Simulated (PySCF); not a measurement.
# C2H2BF: electronic structure in real space, part 3 of 3

Aim: take C2H2BF and pull one bond apart with RHF, UHF and CASSCF, treat its π system by CASSCF and NEVPT2 and localise its valence orbitals.

PySCF 2.14.0; Gaussian basis, gas phase. Earlier steps stand in the parts before.

**6. Localised orbitals (TPSSh/def2-tzvp)**

The input, input.py:

```python
import numpy as np
from pyscf import gto, scf, dft, lo
from pyscf.data.elements import chemcore

def solve(mol, dm0=None, hcore=None):
    mf = (dft.UKS if mol.spin else dft.RKS)(mol, xc='tpssh')
    mf.grids.level = 3
    mf = mf.density_fit(auxbasis='def2-universal-jkfit')
    mf.conv_tol, mf.max_cycle = 1e-8, 80
    if hcore is not None:
        mf.get_hcore = lambda *args: hcore
    mf.kernel(dm0)
    if not mf.converged:
        mf = mf.newton().run(mf.mo_coeff, mf.mo_occ, max_cycle=30)
    assert mf.converged, 'SCF not converged'
    return mf

mol = gto.M(atom='''
C     -1.93048     0.16045     0.00000
C     -0.76407    -0.14064     0.00000
B      0.69889    -0.52696     0.00000
F      1.61732     0.41541     0.00000
H     -2.95022     0.41981     0.00000
H      1.06719    -1.64256     0.00000
''', basis='def2-tzvp', charge=0, spin=0, verbose=4)
mf = solve(mol)
occ_all = mf.mo_coeff[:, mf.mo_occ > 0]
occ = occ_all[:, chemcore(mol):]
pm = lo.PM(mol, occ, pop_method='meta_lowdin')
loc = pm.kernel()
for _ in range(5):
    new, stable = pm.stability_jacobi(return_status=True)
    if stable:
        break
    loc = pm.kernel(new)
fock, s = mf.get_fock(), mf.get_ovlp()
ortho = lo.orth_ao(mol, 'meta_lowdin')
labels = mol.ao_labels(fmt=None)
vir = loc[:, :0]
both = np.hstack([loc, vir])
p = (ortho.T @ s @ both) ** 2
pop = np.array([p[[l[0] == a for l in labels]].sum(0) for a in range(mol.natm)])
spd = np.array([[p[[l[0] == a and l[2][-1] == k for l in labels]].sum(0) for k in 'spd'] for a in range(mol.natm)])
eps = np.einsum('pi,pq,qi->i', both, fock, both)
for i in np.argsort(eps):
    top = np.argsort(-pop[:, i])[:3]
    print('%3d %s %9.4f Eh ' % (i + 1, 'occ' if i < loc.shape[1] else 'vir', eps[i]), '  '.join('%s%d %.3f' % (mol.atom_symbol(a), a + 1, pop[a, i]) for a in top))
np.savez('result.npz', c=both, nocc=loc.shape[1], pop=pop, spd=spd, eps=eps, e=mf.e_tot)
```

On the command line:

```bash
$ OMP_NUM_THREADS=1 python input.py
```

What it wrote:

```text
[ENV] PYSCF_TMPDIR <dir>
[ENV] PYSCF_MAX_MEMORY 1375
[INPUT] verbose = 4
[INPUT] num. atoms = 6
[INPUT] num. electrons = 28
[INPUT] charge = 0
[INPUT] spin (= nelec alpha-beta = 2S) = 0
[INPUT] symmetry False subgroup None
[INPUT] Mole.unit = angstrom
[INPUT] Symbol           X                Y                Z      unit          X                Y                Z       unit  Magmom
[INPUT]  1 C     -1.930480000000   0.160450000000   0.000000000000 AA   -3.648078488950   0.303206556686   0.000000000000 Bohr   0.0
[INPUT]  2 C     -0.764070000000  -0.140640000000   0.000000000000 AA   -1.443883039996  -0.265771082159   0.000000000000 Bohr   0.0
[INPUT]  3 B      0.698890000000  -0.526960000000   0.000000000000 AA    1.320710691197  -0.995810078601   0.000000000000 Bohr   0.0
[INPUT]  4 F      1.617320000000   0.415410000000   0.000000000000 AA    3.056291855782   0.785011129406   0.000000000000 Bohr   0.0
[INPUT]  5 H     -2.950220000000   0.419810000000   0.000000000000 AA   -5.575107807214   0.793325924354   0.000000000000 Bohr   0.0
[INPUT]  6 H      1.067190000000  -1.642560000000   0.000000000000 AA    2.016696822875  -3.103988543166   0.000000000000 Bohr   0.0

nuclear repulsion = 82.9849528105721
number of shells = 52
number of NR pGTOs = 200
number of NR cGTOs = 136
basis = def2-tzvp
ecp = {}

******** <class 'pyscf.df.df_jk.DFRKS'> ********
method = DFRKS
initial guess = minao
damping factor = 0
level_shift factor = 0
DIIS = <class 'pyscf.scf.diis.CDIIS'>
diis_start_cycle = 1
diis_space = 8
diis_damp = 0
SCF conv_tol = 1e-08
SCF conv_tol_grad = None
SCF max_cycles = 80
direct_scf = False
XC library pyscf.dft.libxc version 7.0.0
    S. Lehtola, C. Steigemann, M. J.T. Oliveira, and M. A.L. Marques.,  SoftwareX 7, 1–5 (2018)
XC functionals = tpssh
    V. N. Staroverov, G. E. Scuseria, J. Tao, and J. P. Perdew.,  J. Chem. Phys. 119, 12129 (2003)
radial grids:
    Treutler-Ahlrichs [JCP 102, 346 (1995); DOI:10.1063/1.469408] (M4) radial grids

becke partition: Becke, JCP 88, 2547 (1988); DOI:10.1063/1.454033
pruning grids: <function nwchem_prune at 0xe1e44488b600>
grids dens level: 3
symmetrized grids: False
atomic radii adjust function: <function treutler_atomic_radii_adjust at 0xe1e4448c0540>
small_rho_cutoff = 0
Set gradient conv threshold to 0.0001
Initial guess from minao.
tot grids = 76160
******** <class 'pyscf.df.df.DF'> ********
auxbasis = def2-universal-jkfit
init E= -202.486055257584
  HOMO = -0.348263156267706  LUMO = -0.136117971211803  gap/eV = 5.77276
cycle= 1 E= -202.121588778139  delta_E= 0.364  |g|= 0.558  |ddm|= 2.32
  HOMO = -0.231028889214693  LUMO = -0.052067234147291  gap/eV = 4.86979
cycle= 2 E= -202.038324786142  delta_E= 0.0833  |g|= 0.904  |ddm|= 1.01
  HOMO = -0.273447000756953  LUMO = -0.077604616474499  gap/eV = 5.32914
cycle= 3 E= -202.17459530748  delta_E= -0.136  |g|= 0.151  |ddm|= 0.652
  HOMO = -0.294325160042266  LUMO = -0.0829028968580943  gap/eV = 5.75309
cycle= 4 E= -202.178930695629  delta_E= -0.00434  |g|= 0.0666  |ddm|= 0.119
  HOMO = -0.293238662581644  LUMO = -0.0846764845145032  gap/eV = 5.67527
cycle= 5 E= -202.179859571159  delta_E= -0.000929  |g|= 0.0353  |ddm|= 0.0492
  HOMO = -0.290624635115732  LUMO = -0.0836497662298932  gap/eV = 5.63207
cycle= 6 E= -202.18015440839  delta_E= -0.000295  |g|= 0.00286  |ddm|= 0.0213
  HOMO = -0.290651115084446  LUMO = -0.0832162171666617  gap/eV = 5.64459
cycle= 7 E= -202.180156763335  delta_E= -2.35e-06  |g|= 0.000557  |ddm|= 0.00343
  HOMO = -0.290691622951596  LUMO = -0.0832861970759673  gap/eV = 5.64379
cycle= 8 E= -202.180156839843  delta_E= -7.65e-08  |g|= 7.07e-05  |ddm|= 0.000545
  HOMO = -0.290682321242781  LUMO = -0.0832799710184062  gap/eV = 5.64371
cycle= 9 E= -202.180156841159  delta_E= -1.32e-09  |g|= 1.73e-05  |ddm|= 7.53e-05
  HOMO = -0.290685513792914  LUMO = -0.0832814132732125  gap/eV = 5.64375
Extra cycle  E= -202.18015684098  delta_E= 1.79e-10  |g|= 3.35e-05  |ddm|= 2.74e-05
converged SCF energy = -202.18015684098

******** <class 'pyscf.lo.pipek.PipekMezey'> ********
conv_tol = 1e-06
conv_tol_grad = None
max_cycle = 100
max_stepsize = 0.05
max_iters = 20
kf_interval = 5
kf_trust_region = 5
ah_start_tol = 1000000000.0
ah_start_cycle = 1
ah_level_shift = 0
ah_conv_tol = 1e-12
ah_lindep = 1e-14
ah_max_cycle = 40
ah_trust_region = 3
init_guess = atomic
algorithm = ciah
pop_method = meta_lowdin
exponent = 2
Set conv_tol_grad to 0.000316228
Init f(x)= 5.8540504181388  |g|= 0.386708
macro= 1  f(x)= 6.0429491906011  delta_f= 0.188899  |g|= 0.374115  3 KF 21 Hx
macro= 2  f(x)= 6.1111492042356  delta_f= 0.0682  |g|= 0.184157  4 KF 23 Hx
macro= 3  f(x)= 6.1226720892349  delta_f= 0.0115229  |g|= 0.127083  1 KF 5 Hx
macro= 4  f(x)= 6.3140513552935  delta_f= 0.191379  |g|= 0.301922  4 KF 22 Hx
macro= 5  f(x)= 6.3352199058976  delta_f= 0.0211686  |g|= 0.048659  4 KF 26 Hx
macro= 6  f(x)= 6.3358082926139  delta_f= 0.000588387  |g|= 0.0295664  3 KF 14 Hx
macro= 7  f(x)= 6.3360699434891  delta_f= 0.000261651  |g|= 0.000320788  2 KF 6 Hx
macro= 8  f(x)= 6.3360699786535  delta_f= 3.51645e-08  |g|= 0.000227134  1 KF 2 Hx
macro X = 8  f(x)= 6.3360699786535  |g|= 0.000227134  16 intor 22 KF 119 Hx
PipekMezey is stable in the Jacobi stability analysis
  1 occ   -0.9705 Eh  F4 0.761  B3 0.237  C1 0.001
 10 occ   -0.7415 Eh  F4 0.996  B3 0.003  C2 0.001
  2 occ   -0.6946 Eh  C1 0.503  C2 0.492  B3 0.003
  4 occ   -0.5626 Eh  C1 0.590  H5 0.407  C2 0.001
  3 occ   -0.5301 Eh  C2 0.597  B3 0.399  C1 0.002
  7 occ   -0.4404 Eh  F4 0.901  B3 0.095  C1 0.004
  6 occ   -0.4186 Eh  B3 0.502  H6 0.491  C2 0.004
  5 occ   -0.4163 Eh  F4 0.969  B3 0.018  H6 0.007
  9 occ   -0.3064 Eh  C2 0.495  C1 0.443  B3 0.060
  8 occ   -0.2966 Eh  C1 0.513  C2 0.471  B3 0.012
```

Run time: 21 s. Hardware: 1 thread of Arm Neoverse V1, shared host; peak memory 0.58 GiB.

**7. Post-processing**

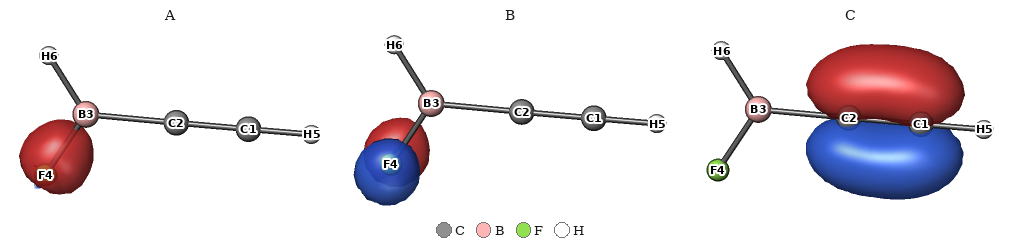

Pipek–Mezey orbitals, occupied; each surface holds about 70 % of the orbital's density. Energies are diagonal elements of the Fock matrix.

**Identify each orbital.**

By panel:
- A: σ bond F4–B3 (F4 76 %, B3 24 %; −26.4 eV)
- B: lone pair on F4 (p-type) (F4 90 %, B3 10 %; −12.0 eV)
- C: π bond C1–C2 (C1 51 %, C2 47 %; −8.1 eV)

**Which has the smallest and which the largest spatial spread?**

Smallest: A (0.58 Å); largest: C (1.16 Å).

Pipek–Mezey orbitals, occupied:

- σ bond F4–B3 (F4 76 %, B3 24 %; −26.4 eV)
- lone pair on F4 (sp0.9-type) (F4 100 %; −20.2 eV)
- σ bond C1–C2 (C1 50 %, C2 49 %; −18.9 eV)
- σ bond C1–H5 (C1 59 %, H5 41 %; −15.3 eV)
- σ bond C2–B3 (C2 60 %, B3 40 %; −14.4 eV)
- lone pair on F4 (p-type) (F4 90 %, B3 10 %; −12.0 eV)
- σ bond B3–H6 (B3 50 %, H6 49 %; −11.4 eV)
- lone pair on F4 (p-type) (F4 97 %; −11.3 eV)
- π bond C2–C1 (C2 50 %, C1 44 %, B3 6 %; −8.3 eV)
- π bond C1–C2 (C1 51 %, C2 47 %; −8.1 eV)

**8. What came out**

This closing draws on all 3 parts.

| quantity | value |
| --- | --- |
| triplet less singlet, CASSCF and NEVPT2 (aug-cc-pvdz) | +4.67 and +5.18 eV |
| weight of the leading determinant | 0.97 |
| localised occupied orbitals above −45 eV (TPSSh/def2-tzvp) | 10 |

The geometry was not optimised at these levels.
